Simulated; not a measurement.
# Zn on the Li site in Li₂ZnCl₄: how the atoms around it move

Zn on the Li site in Li₂ZnCl₄, a crystal with space group Fd3̄m: charge state +1, in a supercell of 56 atoms. The atoms were relaxed with PBEsol.

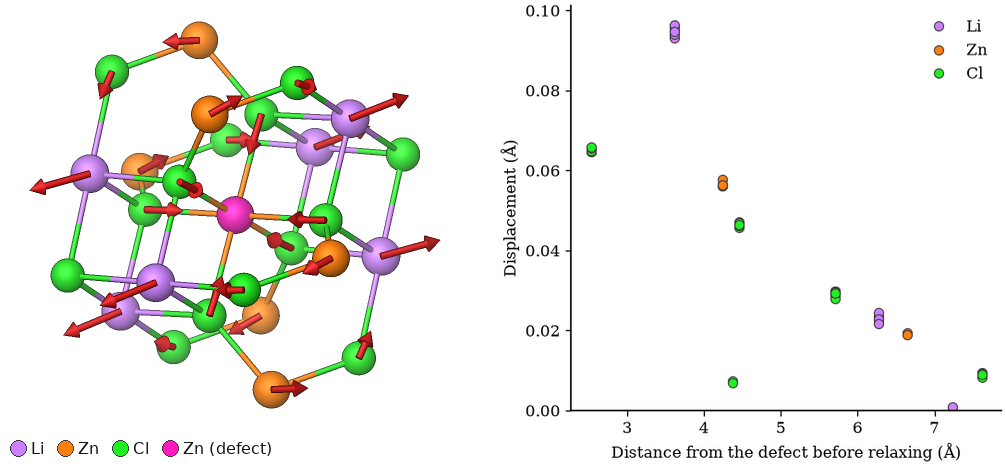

Left: the surroundings of the defect before relaxing, with arrows 16 times as long as the displacements. Right: how far each other atom moves.

The nearest neighbours of the Zn atom are six Cl. Their distance from it shrinks from 2.52 to 2.46 Å on average. The largest displacement of another atom is 0.10 Å; beyond 5.1 Å, half the shortest distance between a defect and its periodic image, no atom moves by more than 0.03 Å.

Run time: 28 s on 4 threads of Arm Neoverse V1, shared host (relaxation of atoms, PBEsol, Li15Zn9Cl32, 56 atoms, charge +1, k-mesh 1×1×1, cutoff 420 eV).
